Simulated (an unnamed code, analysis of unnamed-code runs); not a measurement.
# Al2O3 (R-3c): the host for defect calculations

Aim: the runs on the perfect crystal Al2O3 (R-3c) that a defect calculation needs first.

Program: the unnamed code. Level of theory: plane-wave PAW DFT, r2SCAN; relaxation of the host's cell and atoms, in the first sound run; inputs show where later runs differ. Results are calculated unless marked as measured.

### 1. Set-up

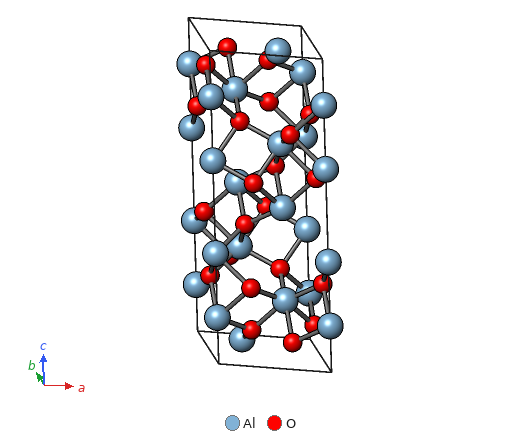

The starting structure, seen slightly off an axis (aluminium light blue, oxygen red). This picture shows the conventional cell, with its axes. Some periodic images of atoms are drawn too.

### 2. Host cell relaxation

Cell and atoms are relaxed together, until forces and stress fall under their thresholds.

The input, cell/input.yaml:

```yaml
crystal:
  lattice:
    - [2.3869655, 1.3781152, 4.3378588]
    - [-2.3869655, 1.3781152, 4.3378588]
    - [0.0, -2.7562303, 4.3378588]
  atoms:
    - { symbol: Al, position: [0.8520623, 0.8520623, 0.8520623] }
    - { symbol: Al, position: [0.3520623, 0.3520623, 0.3520623] }
    - { symbol: Al, position: [0.6479377, 0.6479377, 0.6479377] }
    - { symbol: Al, position: [0.1479377, 0.1479377, 0.1479377] }
    - { symbol: O, position: [0.5558543, 0.9441457, 0.25] }
    - { symbol: O, position: [0.75, 0.4441457, 0.0558543] }
    - { symbol: O, position: [0.25, 0.5558543, 0.9441457] }
    - { symbol: O, position: [0.9441457, 0.25, 0.5558543] }
    - { symbol: O, position: [0.4441457, 0.0558543, 0.75] }
    - { symbol: O, position: [0.0558543, 0.75, 0.4441457] }
basis:
  ecutwfc: 500
  xc_grid: 2
hamiltonian:
  xc: r2scan
kpoints:
  mp_grid: { grid: [7, 7, 7] }
scf:
  occupations: { method: fixed }
  max_iter: 100
relax:
  f_tol: 0.005
  max_steps: 60
  cell: {}
output:
  forces: true
  stress: true
checkpoint:
  write: "../cell.run"
  compress: false
  write_wavefunctions: false
  write_every: 100000
```

Run with:

```sh
$ dft run input.yaml --threads 4 --pin off --max-ram 14131MiB --backend cpu --events-out ev --progress --plain --runs-dir out
```

Numbers of over 12 decimals in the logs are rounded to 6 here.

What it wrote:

```text
[... repeated set-up lines and file paths are left out, and long positions are rounded to six places ...]
Engine: dft, aarch64-unknown-linux-gnu
Pseudopotentials: kind: paw
Pseudopotential: Al, paw, valence charge 3, recommended cutoff 500 eV (meta_gga), Al.paw
Pseudopotential: O, paw, valence charge 6, recommended cutoff 500 eV (meta_gga), O.paw
Functional definition: r2SCAN
  parameter k0 = 0.174
  parameter k1 = 0.065
  parameter a1 = 4.9479
  exchange = r2scan_x(k0 = k0, k1 = k1, a1 = a1)
  correlation = r2scan_c
Crystal: 10 atoms, lattice volume = 85.617 Å³
Basis set: ecut = 500 eV, 2181 PW (Γ), exchange–correlation on 80×80×80 points (8 copies of the dense FFT grid, shifted against one another)
Bands: 34, of which v1, the nominal top of the filled ones, is band 24 counted from 1 (23 counted from 0)
Symmetry: 12 space group operations
Space group: R-3c (ITA 167), of the structure as read, at distance tolerance 4.4e-5 Å
k-points: 44 of 343
Non-local potential: Al, projectors of the file, l = 0: 2, l = 1: 2, l = 2: 1
Non-local potential: O, projectors of the file, l = 0: 2, l = 1: 2, l = 2: 1
PAW form: soft (Blöchl's): semilocal exchange-correlation on the pseudo side does not see the compensation charge
PAW frozen core: Al, regenerated for the run's functional (the file was generated under x = pbe(κ = 0.804, μ = 0.219515), c = pbe(β = 0.066725))
PAW frozen core: O, regenerated for the run's functional (the file was generated under x = pbe(κ = 0.804, μ = 0.219515), c = pbe(β = 0.066725))
PAW one-centre angular grid: Al, 302 points (default); XC on 160 Gauss nodes
PAW one-centre angular grid: O, 302 points (default); XC on 160 Gauss nodes
Initial density: superposition of atomic densities (neutral atoms: chi_scale 0, normalization atom), corrected by the library's trained network
Initial wavefunctions: pseudopotential atomic-orbital guess
Functional: x = r2scan, c = r2scan; τ floored in thin density (d = 2e-4 eV/Å³)
SCF iter   1: F=—  HF=-5590.108032 eV  |F-HF|=—  |Δ(HF+E_count)|=         —  Δρ=8.10e-3  dr2=5.32e-2  dr2_τ=6.17e-1  ethr=1.77e-3  ⟨swp⟩=5.4  Hψ=6219  notcnv=0  defer=322
preconditioner: auto → Resta (q_TF=auto, 2.477 Å⁻¹)  ε∞=3.2  [insulator: Δε(μ)=6.952 eV  Ē_g=18.939 eV  n_scr=20 (ndim 8)  ℏωp=27.8 eV  f_vac=0.000  ε∞_Penn≈3.2]
SCF iter   2: F=—  HF=-5590.625632 eV  |F-HF|=—  |Δ(HF+E_count)|=   5.18e-1  Δρ=5.80e-3  dr2=2.20e-2  dr2_τ=1.02e-3  ethr=1.11e-4  ⟨swp⟩=3.1  Hψ=3130  notcnv=0  defer=352
SCF iter   3: F=—  HF=-5590.622673 eV  |F-HF|=—  |Δ(HF+E_count)|=   2.96e-3  Δρ=2.11e-3  dr2=3.00e-3  dr2_τ=1.90e-4  ethr=4.59e-5  ⟨swp⟩=2.5  Hψ=2434  notcnv=0  defer=306
automatic band count: iteration 3 solves 33 bands in place of 34: the levels show a gap, and the empty bands left out lie too high to hold charge; the band table lists the bands solved (type scf.n_extra_bands for more)
SCF iter   4: F=—  HF=-5590.622206 eV  |F-HF|=—  |Δ(HF+E_count)|=   4.67e-4  Δρ=6.71e-4  dr2=3.95e-4  dr2_τ=3.96e-5  ethr=6.26e-6  ⟨swp⟩=2.1  Hψ=2399  notcnv=0  defer=308
SCF iter   5: F=—  HF=-5590.622150 eV  |F-HF|=—  |Δ(HF+E_count)|=   5.61e-5  Δρ=2.88e-4  dr2=7.30e-5  dr2_τ=1.20e-6  ethr=8.23e-7  ⟨swp⟩=2.0  Hψ=2312  notcnv=0  defer=304
SCF iter   6: F=—  HF=-5590.622134 eV  |F-HF|=—  |Δ(HF+E_count)|=   1.60e-5  Δρ=8.05e-5  dr2=5.60e-6  dr2_τ=9.93e-8  ethr=1.52e-7  ⟨swp⟩=2.0  Hψ=2359  notcnv=0  defer=201
SCF iter   7: F=-5590.622133 eV  HF=-5590.622133 eV  |F-HF|=4.34e-8  |Δ(HF+E_count)|=   1.11e-6  Δρ=9.31e-6  dr2=7.53e-8  dr2_τ=1.45e-9  ethr=2.08e-10  ⟨swp⟩=3.0  Hψ=5859  notcnv=0
SCF 1 converged in 7 iterations: F = -5590.622133 eV  dr2 = 7.53e-8
  greatest PAW one-centre occupation: 0.866 electrons in one spin orbital (limit 2), on the O atom at site 9 (counted from 0), in its partial waves of l = 0
relax step   1: F+E_penalty+E_count = -5590.62213286 eV  Δ(F+E_penalty+E_count) = +0.000e0 eV  max|allowed force component| = 4.070e-2 eV/Å  Δτ_max = 0.0000 Å  P = -1.940 GPa  Ω = 85.617 Å³  (7 SCF iters, dr2 threshold 1.00e-7 eV, accepted)
[... the SCF cycles and remarks between the steps are left out from here to the last step ...]
relax step   2: F+E_penalty+E_count = -5590.62542973 eV  Δ(F+E_penalty+E_count) = -3.297e-3 eV  max|allowed force component| = 1.822e-2 eV/Å  Δτ_max = 0.0014 Å  P = -1.123 GPa  Ω = 85.336 Å³  energy of the carried Pulay correction = +1.373e-4 eV  (4 SCF iters, dr2 threshold 1.00e-6 eV, accepted)
relax step   3: F+E_penalty+E_count = -5590.62701489 eV  Δ(F+E_penalty+E_count) = -1.585e-3 eV  max|allowed force component| = 3.947e-3 eV/Å  Δτ_max = 0.0012 Å  P = +0.043 GPa  Ω = 84.939 Å³  energy of the carried Pulay correction = +3.320e-4 eV  (4 SCF iters, dr2 threshold 1.00e-6 eV, accepted)
relax step   4: F+E_penalty+E_count = -5590.62702338 eV  Δ(F+E_penalty+E_count) = -8.492e-6 eV  max|allowed force component| = 2.688e-3 eV/Å  Δτ_max = 0.0002 Å  P = +0.007 GPa  Ω = 84.954 Å³  energy of the carried Pulay correction = +3.246e-4 eV  (3 SCF iters, dr2 threshold 7.67e-8 eV, accepted)
Initial wavefunctions: pseudopotential atomic-orbital guess (no wavefunctions were taken with the density)
iter 1 solved again at ethr=1.90e-8 eV; its pass at ethr=3.10e-3 eV (dr2=9.12e-6 eV) is discarded
SCF iter   1: F=—  HF=-5590.626675 eV  |F-HF|=—  |Δ(HF+E_count)|=         —  Δρ=2.63e-5  dr2=9.25e-8  dr2_τ=1.91e-7  ethr=1.90e-8  ⟨swp⟩=3.4  Hψ=10003  notcnv=0  defer=350
SCF iter   2: F=—  HF=-5590.626674 eV  |F-HF|=—  |Δ(HF+E_count)|=   6.12e-7  Δρ=1.39e-5  dr2=2.49e-8  dr2_τ=1.90e-8  ethr=1.93e-10  ⟨swp⟩=2.1  Hψ=2045  notcnv=0  defer=332
SCF iter   3: F=—  HF=-5590.626674 eV  |F-HF|=—  |Δ(HF+E_count)|=   3.60e-8  Δρ=1.74e-6  dr2=1.55e-9  dr2_τ=4.43e-10  ethr=5.19e-11  ⟨swp⟩=2.2  Hψ=2385  notcnv=0  defer=332
SCF iter   4: F=-5590.626674 eV  HF=-5590.626674 eV  |F-HF|=4.46e-11  |Δ(HF+E_count)|=  9.46e-11  Δρ=4.46e-7  dr2=9.05e-11  dr2_τ=1.32e-11  ethr=1.00e-12  ⟨swp⟩=3.0  Hψ=6000  notcnv=0
SCF 5 converged in 4 iterations: F = -5590.626674 eV  dr2 = 9.05e-11
relax step   5: F+E_penalty+E_count = -5590.62667427 eV  Δ(F+E_penalty+E_count) = +3.491e-4 eV  max|allowed force component| = 2.683e-3 eV/Å  Δτ_max = 0.0000 Å  P = +0.013 GPa  Ω = 84.954 Å³  stress off target by 3.86e-2 GPa  SCF on the basis re-selected at this cell (its energy is not comparable with the rows above)  (4 SCF iters)
basis re-selected at this cell: Δ(F+E_penalty+E_count) = +3.491e-4 eV, ΔP = +0.006 GPa vs the last step (what re-selecting the basis moved, of the pressure what is left beyond the Pulay correction that the steps carried, after the strain that the cell walked [...]
SCF converged after 4 iterations
Free energy (F): -5590.626674 eV
Harris-Foulkes:  -5590.626674 eV  (|F-HF|=4.46e-11)
Internal energy: -5590.626674 eV  (E = F + TS)
E sigma→0 (E₀):  -5590.626674 eV
Fermi energy:    7.345607 eV
--- Per-component energies (eV) ---
  E_band       = 34.420989
  E_kinetic    = 1193.106241
  E_local      = -1987.065579  (includes V_loc(G=0)·N_el)
  E_nonlocal   = 318.381059
  E_hartree    = 741.362244
  E_xc         = -601.466034
  E_vxc        = -779.036589  (∫ρ·V_xc dr)
  E_paw        = -2856.710891  (= ΣΔE_a)
  E_vpaw       = -240.912483  (= ΣTr[D̂ρ^β])
  E_aug_tail   = 0.006176  (compensation charges beyond the density's cutoff)
  E_vtau       = 47.217815  (kinetic-family band-sum trace: ∫τ·v_τ [+ j·A + Jᵃ·Aᵃ] dr)
  E_ewald      = -2397.807813
  E_core_change = -0.432078  (= ΣΔE_core)
  E_smearing   = -0.000000  (= −TS)
  E_closure    = 0.000000  (closes the sum)
  Σ components = -5590.626674   (vs F -5590.626674, Δ=0.00e0)
--- Forces (eV/Å), atoms counted from 1 ---
  atom   1  Al     0.00000000     0.00000000     0.00095430
  atom   2  Al    -0.00000000     0.00000000     0.00095430
  atom   3  Al     0.00000000    -0.00000000    -0.00095430
  atom   4  Al    -0.00000000    -0.00000000    -0.00095430
  atom   5  O      0.00268346     0.00000000     0.00000000
  atom   6  O      0.00134173    -0.00232395     0.00000000
  atom   7  O     -0.00134173     0.00232395    -0.00000000
  atom   8  O     -0.00134173    -0.00232395     0.00000000
  atom   9  O     -0.00268346    -0.00000000    -0.00000000
  atom  10  O      0.00134173     0.00232395    -0.00000000
  max |Σ_I F_I| component: 6.51e-18 eV/Å
--- Stress (GPa, compression-positive) ---
        0.038583      -0.000000      -0.000000
       -0.000000       0.038583      -0.000000
       -0.000000      -0.000000      -0.037285
  P = ⅓ Tr σ = 0.0133 GPa (0.133 kbar)
--- Relaxed structure (4 steps of the walk, 4 accepted, 1 SCFs on fresh bases) ---
  F+E_penalty+E_count = -5590.62667427 eV   max|allowed force component| = 2.683e-3 eV/Å   (the final SCF, on the basis selected at the relaxed cell)
  cell:  # Å, volume = 84.9541 Å³
    - [2.379272, 1.373674, 4.332169]
    - [-2.379272, 1.373674, 4.332169]
    - [0, -2.747347, 4.332169]
  atoms:
    - { symbol: Al, position: [0.851903, 0.851903, 0.851903] }
    - { symbol: Al, position: [0.351903, 0.351903, 0.351903] }
    - { symbol: Al, position: [0.648097, 0.648097, 0.648097] }
    - { symbol: Al, position: [0.148097, 0.148097, 0.148097] }
    - { symbol: O, position: [0.556348, 0.943652, 0.250000] }
    - { symbol: O, position: [0.75, 0.443652, 0.056348] }
    - { symbol: O, position: [0.25, 0.556348, 0.943652] }
    - { symbol: O, position: [0.943652, 0.250000, 0.556348] }
    - { symbol: O, position: [0.443652, 0.056348, 0.75] }
    - { symbol: O, position: [0.056348, 0.75, 0.443652] }
```

It took 16 s on 4 threads of Arm Neoverse V1, shared host; peak memory 0.53 GiB.

The steps of the relaxation:

| step | energy less that of the first step (eV) | largest force component (eV/Å) | pressure (GPa) | volume (Å³) |
| --- | --- | --- | --- | --- |
| 1 | 0.0000 | 0.0407 | -1.94 | 85.62 |
| 2 | -0.0033 | 0.0182 | -1.12 | 85.34 |
| 3 | -0.0049 | 0.0039 | 0.04 | 84.94 |
| 4 | -0.0049 | 0.0027 | 0.01 | 84.95 |
| 5* | -0.0045 | 0.0027 | 0.01 | 84.95 |

Relaxation steps marked * repeat the geometry before them on a plane-wave basis chosen anew for their cell, so energy and pressure can jump there.

Forces are held to the 12 operations that the run works with; a distortion that breaks them can't arise in this run.

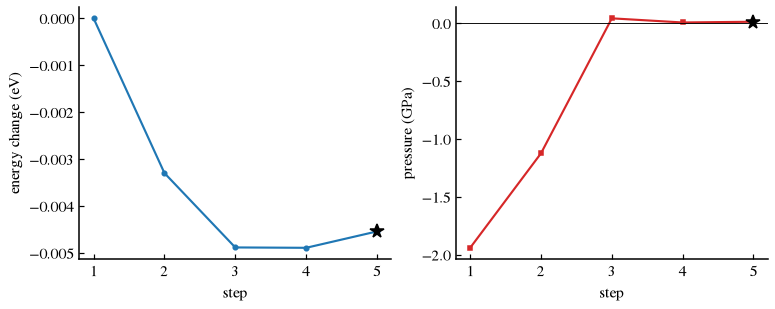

Energy and pressure along the relaxation. Stars mark steps on a basis chosen anew.

| conventional cell, symmetrised | before | after | change |
| --- | --- | --- | --- |
| a (Å) | 4.774 | 4.759 | -0.3 % |
| b (Å) | 4.774 | 4.759 | -0.3 % |
| c (Å) | 13.014 | 12.997 | -0.1 % |
| volume (Å³/atom) | 8.56 | 8.50 | -0.8 % |

Numbers from this step:

```yaml
pressure: 0.01329 GPa
```

The relaxation ends with a largest force component of 0.0027 eV/Å and a pressure of 0.01 GPa.

### 3. Primitive cell on a dense mesh

A dense mesh gives the host's converged energy, against which the supercell's sampling is tested.

This step: plane-wave PAW DFT, r2SCAN; single point of the host's primitive cell on a dense mesh (unnamed code).

The input, dense/input.yaml:

```yaml
crystal:
  lattice:
    - [2.3792723006, 1.3736735199, 4.3321685854]
    - [-2.3792723006, 1.3736735199, 4.3321685854]
    - [0.0, -2.7473469899, 4.3321686012]
  atoms:
    - { symbol: Al, position: [0.8519033504, 0.8519033504, 0.8519033504] }
    - { symbol: Al, position: [0.3519033504, 0.3519033504, 0.3519033504] }
    - { symbol: Al, position: [0.6480966496, 0.6480966496, 0.6480966496] }
    - { symbol: Al, position: [0.1480966496, 0.1480966496, 0.1480966496] }
    - { symbol: O, position: [0.5563484014, 0.9436515986, 0.25] }
    - { symbol: O, position: [0.75, 0.4436515986, 0.0563484014] }
    - { symbol: O, position: [0.25, 0.5563484014, 0.9436515986] }
    - { symbol: O, position: [0.9436515986, 0.25, 0.5563484014] }
    - { symbol: O, position: [0.4436515986, 0.0563484014, 0.75] }
    - { symbol: O, position: [0.0563484014, 0.75, 0.4436515986] }
basis:
  ecutwfc: 500
  xc_grid: 2
hamiltonian:
  xc: r2scan
kpoints:
  mp_grid: { grid: [7, 7, 7] }
scf:
  occupations: { method: fermi_dirac, width: 0.01 }
  max_iter: 80
```

What it wrote:

```text
[...]
Crystal: 10 atoms, lattice volume = 84.954 Å³
Basis set: ecut = 500 eV, 2169 PW (Γ), exchange–correlation on 80×80×80 points (8 copies of the dense FFT grid, shifted against one another)
Bands: 34, of which v1, the nominal top of the filled ones, is band 24 counted from 1 (23 counted from 0)
Symmetry: 12 space group operations
[...]
k-points: 44 of 343
[...]
SCF iter   1: F=—  HF=-5590.107217 eV  |F-HF|=—  |Δ(HF+E_count)|=         —  Δρ=8.08e-3  dr2=5.22e-2  dr2_τ=6.29e-1  ethr=1.77e-3  ⟨swp⟩=7.8  Hψ=8232  notcnv=0  defer=5
[...]
SCF iter   8: F=-5590.626674 eV  HF=-5590.626674 eV  |F-HF|=5.30e-10  |Δ(HF+E_count)|=   2.31e-8  Δρ=1.30e-6  dr2=1.34e-9  dr2_τ=8.29e-11  ethr=2.08e-10  ⟨swp⟩=2.0  Hψ=2684  notcnv=0
SCF 1 converged in 8 iterations: F = -5590.626674 eV  dr2 = 1.34e-9
[...]
SCF converged after 8 iterations
Free energy (F): -5590.626674 eV
[...]
Internal energy: -5590.626674 eV  (E = F + TS)
E sigma→0 (E₀):  -5590.626674 eV
Fermi energy:    10.916699 eV
[...]
```

Wall time 4.7 s (4 threads); peak memory 0.49 GiB.

In the SCF lines HF is the Harris–Foulkes energy and dr2 the Hartree energy of the density residual, in eV; the loop may stop once dr2 is under the threshold and the program's other checks hold. Hψ counts applications of the Hamiltonian.

(Continued in part 2 of 3.)

[Logs are printed without paths, hosts, clocks, repeated set-up lines and the standing remarks that a program may print on its own settings, such as how far it seeks lower states.]

[Hosts, paths, dates, database ids (printed as entryN), source tags and the programs' standing remarks are cut or masked in the printed files.]

[Runs of the host that timed out are not shown.]

[For some hosts the program warned that the k-mesh of the response run may be too coarse for force constants and the static dielectric constant; such warnings are not always shown.]
